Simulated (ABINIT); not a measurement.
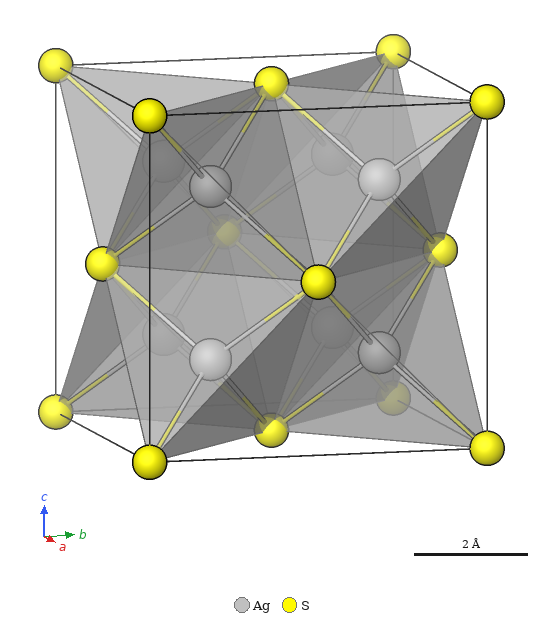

Fig. 1: The structure as given in the input (polyhedral view of the cell 4 times as large as that of the calculation, set on its symmetry axes, seen slightly off an axis; polyhedra are completed across the faces of the cell).

# Ag2S: dielectric calculation (part 1 of 2)

The run: dielectric calculation of Ag2S (3 atoms in the cell). Method and program: Kohn-Sham DFT of a periodic cell, LDA-PZ, HGH LDA, no spin polarisation (ABINIT 10.8.3).

The structure derives from a Materials Project entry.

**Input**
```
# Datasets
ndtset 3

# Pseudopotentials
pp_dirpath "./"
pseudos "Ag.hgh, S.hgh"

# Structure
acell 4.4179861983 4.4179861983 4.4179861983 Angstrom
rprim
     0.0000000000     0.7071067812     0.7071067812
     0.7071067812     0.0000000000     0.7071067812
     0.7071067812     0.7071067812     0.0000000000
ntypat 2
znucl 47 16
natom 3
typat 1 1 2
xred
            1/4            1/4            1/4
            3/4            3/4            3/4
            0.0            0.0            0.0

# Plane-wave basis
ecut 389.122823 eV

# k points
ngkpt 2 2 2
nshiftk 4
shiftk
     0.5000000000     0.5000000000     0.5000000000
     0.5000000000     0.0000000000     0.0000000000
     0.0000000000     0.5000000000     0.0000000000
     0.0000000000     0.0000000000     0.5000000000

# Exchange and correlation
ixc 2

# Bands and occupations
nband 4
occopt 1

# SCF cycle
nstep 80
diemac 6.0

# Output
prteig 0
prtebands 0
prtwf 0
prtden 0
prtpot 0

# Dataset 1: ground state
kptopt1 1
tolvrs1 1.0e-15
prtwf1 1

# Dataset 2: derivatives of the wave functions by k
iscf2 -3
rfelfd2 2
rfdir2 1 1 1
getwfk2 1
kptopt2 2
nqpt2 1
qpt2 0.0 0.0 0.0
tolwfr2 1.0e-18
prtwf2 1

# Dataset 3: response at q = 0 to electric field
rfelfd3 3
rfdir3 1 1 1
getwfk3 1
getddk3 2
kptopt3 2
nqpt3 1
qpt3 0.0 0.0 0.0
tolvrs3 1.0e-9
```

**File mrgddb.in**
```
merged_DDB
Ag2S
2
runo_DS1_DDB
runo_DS3_DDB
```

**File anaddb.abi**
```
ddb_filepath "merged_DDB"
output_file "anaddb.abo"
outdata_prefix "ana"
asr 2
chneut 1
dipdip 1
dieflag 2
enunit 0
```

Hardware: 1 thread of Arm Neoverse N1, 24 GiB of memory available, shared host.

Launched with:
```bash
abinit run.abi > log 2>&1
mrgddb < mrgddb.in > mrgddb.log 2>&1
anaddb anaddb.abi > anaddb.log 2>&1
```

**Log**
```
.Version 10.8.3 of ABINIT
 DATASET    1 : space group Fm -3 m (#225); Bravais cF (face-center cubic)
================================================================================
 Values of the parameters that define the memory need for DATASET  1.
     intxc =       0    ionmov =       0      iscf =       7    lmnmax =       6
     lnmax =       6     mgfft =      30  mpssoang =       3    mqgrid =    3001
     natom =       3  nloc_mem =       1    nspden =       1   nspinor =       1
    nsppol =       1      nsym =      48    n1xccc =       0    ntypat =       2
    occopt =       1   xclevel =       1
       mpw =        1065          nfft =       27000          nkpt =           2
================================================================================
================================================================================

 DATASET    2 : space group Fm -3 m (#225); Bravais cF (face-center cubic)
================================================================================
 Values of the parameters that define the memory need for DATASET  2 (RF).
     intxc =       0      iscf =      -3    lmnmax =       6     lnmax =       6
     mgfft =      30  mpssoang =       3    mqgrid =    3001     natom =       3
  nloc_mem =       1    nspden =       1   nspinor =       1    nsppol =       1
      nsym =      48    n1xccc =       0    ntypat =       2    occopt =       1
   xclevel =       1
      nfft =       27000          nkpt =          16
================================================================================
================================================================================

 DATASET    3 : space group Fm -3 m (#225); Bravais cF (face-center cubic)
================================================================================
 Values of the parameters that define the memory need for DATASET  3 (RF).
     intxc =       0      iscf =       7    lmnmax =       6     lnmax =       6
     mgfft =      30  mpssoang =       3    mqgrid =    3001     natom =       3
  nloc_mem =       1    nspden =       1   nspinor =       1    nsppol =       1
      nsym =      48    n1xccc =       0    ntypat =       2    occopt =       1
   xclevel =       1
      nfft =       27000          nkpt =          16
================================================================================
================================================================================

--------------------------------------------------------------------------------
------------- Echo of variables that govern the present computation ------------
--------------------------------------------------------------------------------
 -outvars: echo values of preprocessed input variables --------
            acell      8.3487839428E+00  8.3487839428E+00  8.3487839428E+00 Bohr
              amu      1.07868200E+02  3.20660000E+01
           diemac      6.00000000E+00
             ecut      1.43000000E+01 Hartree
           getddk1          0
           getddk2          0
           getddk3          2
           getwfk1          0
           getwfk2          1
           getwfk3          1
             iscf1          7
             iscf2         -3
             iscf3          7
              ixc           2
           jdtset        1    2    3
           kptopt1          1
           kptopt2          2
           kptopt3          2
         kptrlatt        2   -2    2     -2    2    2     -2   -2    2
          kptrlen      2.36139270E+01
            natom           3
            nband1          4
            nband2          4
            nband3          4
           ndtset           3
            ngfft          30      30      30
             nkpt1          2
             nkpt2         16
             nkpt3         16
             nqpt1          0
             nqpt2          1
             nqpt3          1
            nstep          80
             nsym          48
           ntypat           2
        optdriver1          0
        optdriver2          1
        optdriver3          1
           prtden           0
        prtebands           0
           prteig           0
            prtwf1          1
            prtwf2          1
            prtwf3          0
           rfelfd1          0
           rfelfd2          2
           rfelfd3          3
            rprim      0.0000000000E+00  7.0710678120E-01  7.0710678120E-01
                       7.0710678120E-01  0.0000000000E+00  7.0710678120E-01
                       7.0710678120E-01  7.0710678120E-01  0.0000000000E+00
           shiftk      5.00000000E-01  5.00000000E-01  5.00000000E-01
          spgroup         225
           tolvrs1     1.00000000E-15
           tolvrs2     0.00000000E+00
           tolvrs3     1.00000000E-09
           tolwfr1     0.00000000E+00
           tolwfr2     1.00000000E-18
           tolwfr3     0.00000000E+00
            typat      1  1  2
           xangst      1.5619940000E+00  1.5619940000E+00  1.5619940000E+00
                       4.6859820001E+00  4.6859820001E+00  4.6859820001E+00
                       0.0000000000E+00  0.0000000000E+00  0.0000000000E+00
            xcart      2.9517408704E+00  2.9517408704E+00  2.9517408704E+00
                       8.8552226111E+00  8.8552226111E+00  8.8552226111E+00
                       0.0000000000E+00  0.0000000000E+00  0.0000000000E+00
             xred      2.5000000000E-01  2.5000000000E-01  2.5000000000E-01
                       7.5000000000E-01  7.5000000000E-01  7.5000000000E-01
                       0.0000000000E+00  0.0000000000E+00  0.0000000000E+00
            znucl       47.00000   16.00000

================================================================================

 chkinp: Checking input parameters for consistency, jdtset=   1.

 chkinp: Checking input parameters for consistency, jdtset=   2.

 chkinp: Checking input parameters for consistency, jdtset=   3.

================================================================================
== DATASET  1 ==================================================================

--- !DatasetInfo
iteration_state: {dtset: 1, }
dimensions: {natom: 3, nkpt: 2, mband: 4, nsppol: 1, nspinor: 1, nspden: 1, mpw: 1065, }
cutoff_energies: {ecut:  14.3, pawecutdg:  -1.0, }
electrons: {nelect:   8.00000000E+00, charge:   0.00000000E+00, occopt:   1.00000000E+00, tsmear:   1.00000000E-02, }
meta: {optdriver: 0, ionmov: 0, optcell: 0, iscf: 7, paral_kgb: 0, }
...

 Exchange-correlation functional for the present dataset will be:
  LDA: Perdew-Zunger-Ceperley-Alder - ixc=2
  J.P.Perdew and A.Zunger, PRB 23, 5048 (1981)

 Real(R)+Recip(G) space primitive vectors, cartesian coordinates (Bohr,Bohr^-1):
 R(1)=  0.0000000  5.9034817  5.9034817  G(1)= -0.0846958  0.0846958  0.0846958
 R(2)=  5.9034817  0.0000000  5.9034817  G(2)=  0.0846958 -0.0846958  0.0846958
 R(3)=  5.9034817  5.9034817  0.0000000  G(3)=  0.0846958  0.0846958 -0.0846958
 Unit cell volume ucvol=  4.1148563E+02 bohr^3
 Angles (23,13,12)=  6.00000000E+01  6.00000000E+01  6.00000000E+01 degrees

 getcut: wavevector=  0.0000  0.0000  0.0000  ngfft=  30  30  30
         ecut(hartree)=     14.300   => boxcut(ratio)=   2.11323

--- Pseudopotential description ------------------------------------------------
- pspini: atom type   1  psp file is ./Ag.hgh
  47.00000   1.00000     10605                znucl, zion, pspdat
    3    1    2    0      2001   0.00000      pspcod,pspxc,lmax,lloc,mmax,r2well

 pspatm : COMMENT -
  the projectors are not normalized,
  so that the KB energies are not consistent with
  definition in PRB44, 8503 (1991).
  However, this does not influence the results obtained hereafter.

- pspini: atom type   2  psp file is ./S.hgh
  16.00000   6.00000     10605                znucl, zion, pspdat
    3    1    1    0      2001   0.00000      pspcod,pspxc,lmax,lloc,mmax,r2well

 pspatm : COMMENT -
  the projectors are not normalized,
  so that the KB energies are not consistent with
  definition in PRB44, 8503 (1991).
  However, this does not influence the results obtained hereafter.

  -1.29942342E+02                                ecore*ucvol(ha*bohr**3)
--------------------------------------------------------------------------------

================================================================================

--- !BeginCycle
iteration_state: {dtset: 1, }
solver: {iscf: 7, nstep: 80, nline: 4, wfoptalg: 0, }
tolerances: {tolvrs: 1.00E-15, }
...

     iter   Etot(hartree)      deltaE(h)  residm     vres2
 ETOT  1  -11.224901978661    -1.122E+01 1.900E-02 7.024E+01
 ETOT  2  -11.251776091853    -2.687E-02 4.888E-07 1.313E+01
 ETOT  3  -11.258568065501    -6.792E-03 4.634E-05 2.853E-01
 ETOT  4  -11.258667821969    -9.976E-05 5.694E-07 1.609E-03
 ETOT  5  -11.258668085131    -2.632E-07 8.078E-10 1.022E-04
 ETOT  6  -11.258668094596    -9.465E-09 2.447E-11 4.091E-06
 ETOT  7  -11.258668094939    -3.431E-10 9.532E-13 3.261E-08
 ETOT  8  -11.258668094939    -4.423E-13 1.800E-15 5.739E-10
 ETOT  9  -11.258668094940    -6.288E-13 6.055E-16 4.311E-12
 ETOT 10  -11.258668094939     4.832E-13 5.892E-18 6.564E-15
 ETOT 11  -11.258668094940    -3.091E-13 7.524E-21 4.751E-17

 At SCF step   11       vres2   =  4.75E-17 < tolvrs=  1.00E-15 =>converged.

 Cartesian components of stress tensor (hartree/bohr^3)
  sigma(1 1)=  1.60043590E-03  sigma(3 2)=  0.00000000E+00
  sigma(2 2)=  1.60043590E-03  sigma(3 1)=  0.00000000E+00
  sigma(3 3)=  1.60043590E-03  sigma(2 1)=  0.00000000E+00

--- !ResultsGS
iteration_state: {dtset: 1, }
comment   : Summary of ground state results
lattice_vectors:
- [  0.0000000,   5.9034817,   5.9034817, ]
- [  5.9034817,   0.0000000,   5.9034817, ]
- [  5.9034817,   5.9034817,   0.0000000, ]
lattice_lengths: [   8.34878,    8.34878,    8.34878, ]
lattice_angles: [ 60.000,  60.000,  60.000, ] # degrees, (23, 13, 12)
lattice_volume:   4.1148563E+02
convergence: {deltae: -3.091E-13, res2:  4.751E-17, residm:  7.524E-21, diffor: null, }
etotal    :  -1.12586681E+01
entropy   :   0.00000000E+00
fermie    :  -9.91477998E-03
cartesian_stress_tensor: # hartree/bohr^3
- [  1.60043590E-03,   0.00000000E+00,   0.00000000E+00, ]
- [  0.00000000E+00,   1.60043590E-03,   0.00000000E+00, ]
- [  0.00000000E+00,   0.00000000E+00,   1.60043590E-03, ]
pressure_GPa:  -4.7086E+01
xred      :
- [  2.5000E-01,   2.5000E-01,   2.5000E-01, Ag]
- [  7.5000E-01,   7.5000E-01,   7.5000E-01, Ag]
- [  0.0000E+00,   0.0000E+00,   0.0000E+00,  S]
cartesian_forces: # hartree/bohr
- [ -0.00000000E+00,  -0.00000000E+00,  -0.00000000E+00, ]
- [ -0.00000000E+00,  -0.00000000E+00,  -0.00000000E+00, ]
- [ -0.00000000E+00,  -0.00000000E+00,  -0.00000000E+00, ]
force_length_stats: {min:   0.00000000E+00, max:   0.00000000E+00, mean:   0.00000000E+00, }
...

 Integrated electronic density in atomic spheres:
 ------------------------------------------------
 Atom  Sphere_radius  Integrated_density
    1        2.00000          0.17022816
    2        2.00000          0.17022816
    3        2.00000          3.62716705
================================================================================

 ----iterations are completed or convergence reached----

 Mean square residual over all n,k,spin=   36.576E-22; max=  75.242E-22
 reduced coordinates (array xred) for    3 atoms
       0.250000000000      0.250000000000      0.250000000000
       0.750000000000      0.750000000000      0.750000000000
       0.000000000000      0.000000000000      0.000000000000
 rms dE/dt=  0.0000E+00; max dE/dt=  0.0000E+00; dE/dt below (all hartree)
    1       0.000000000000      0.000000000000      0.000000000000
    2       0.000000000000      0.000000000000      0.000000000000
    3       0.000000000000      0.000000000000      0.000000000000

 cartesian coordinates (angstrom) at end:
    1      1.56199400003297     1.56199400003297     1.56199400003297
    2      4.68598200009891     4.68598200009891     4.68598200009891
    3      0.00000000000000     0.00000000000000     0.00000000000000

 cartesian forces (hartree/bohr) at end:
    1     -0.00000000000000    -0.00000000000000    -0.00000000000000
    2     -0.00000000000000    -0.00000000000000    -0.00000000000000
    3     -0.00000000000000    -0.00000000000000    -0.00000000000000
 frms,max,avg= 0.0000000E+00 0.0000000E+00   0.000E+00  0.000E+00  0.000E+00 h/b

 cartesian forces (eV/Angstrom) at end:
    1     -0.00000000000000    -0.00000000000000    -0.00000000000000
    2     -0.00000000000000    -0.00000000000000    -0.00000000000000
    3     -0.00000000000000    -0.00000000000000    -0.00000000000000
 frms,max,avg= 0.0000000E+00 0.0000000E+00   0.000E+00  0.000E+00  0.000E+00 e/A
 length scales=  8.348783942828  8.348783942828  8.348783942828 bohr
              =  4.417986198300  4.417986198300  4.417986198300 angstroms
 Fermi (or HOMO) energy (hartree) =  -0.00991   Average Vxc (hartree)=  -0.26977
 Eigenvalues (hartree) for nkpt=   2  k points:
 kpt#   1, nband=  4, wtk=  0.75000, kpt= -0.2500  0.5000  0.0000 (reduced coord)
  -0.40190   -0.12116   -0.06963   -0.04298
 prteigrs : prtvol=0 or 1, do not print more k-points.

--- !EnergyTerms
iteration_state     : {dtset: 1, }
comment             : Components of total free energy in Hartree
kinetic             :  3.94275849245312E+00
hartree             :  2.22224120167568E+00
xc                  : -2.54809583065889E+00
Ewald energy        : -8.28539396151054E+00
psp_core            : -3.15788290331613E-01
local_psp           : -8.01100564180282E+00
non_local_psp       :  1.73661593523553E+00
total_energy        : -1.12586680949395E+01
total_energy_eV     : -3.06363966146703E+02
band_energy         : -1.21225520375246E+00
...

 Cartesian components of stress tensor (hartree/bohr^3)
  sigma(1 1)=  1.60043590E-03  sigma(3 2)=  0.00000000E+00
  sigma(2 2)=  1.60043590E-03  sigma(3 1)=  0.00000000E+00
  sigma(3 3)=  1.60043590E-03  sigma(2 1)=  0.00000000E+00

-Cartesian components of stress tensor (GPa)         [Pressure= -4.7086E+01 GPa]
- sigma(1 1)=  4.70864498E+01  sigma(3 2)=  0.00000000E+00
- sigma(2 2)=  4.70864498E+01  sigma(3 1)=  0.00000000E+00
- sigma(3 3)=  4.70864498E+01  sigma(2 1)=  0.00000000E+00

================================================================================
== DATASET  2 ==================================================================

--- !DatasetInfo
iteration_state: {dtset: 2, }
dimensions: {natom: 3, nkpt: 16, mband: 4, nsppol: 1, nspinor: 1, nspden: 1, mpw: 1065, }
cutoff_energies: {ecut:  14.3, pawecutdg:  -1.0, }
electrons: {nelect:   8.00000000E+00, charge:   0.00000000E+00, occopt:   1.00000000E+00, tsmear:   1.00000000E-02, }
meta: {optdriver: 1, rfelfd: 2, }
...

 mkfilename : getwfk/=0, take file _WFK from output of DATASET   1.

 Exchange-correlation functional for the present dataset will be:
  LDA: Perdew-Zunger-Ceperley-Alder - ixc=2
  J.P.Perdew and A.Zunger, PRB 23, 5048 (1981)
```

Run time: the ABINIT run behind this (3 atoms in its input) took 11 s on one thread of Arm Neoverse N1. The machine was shared, so the time is rough.
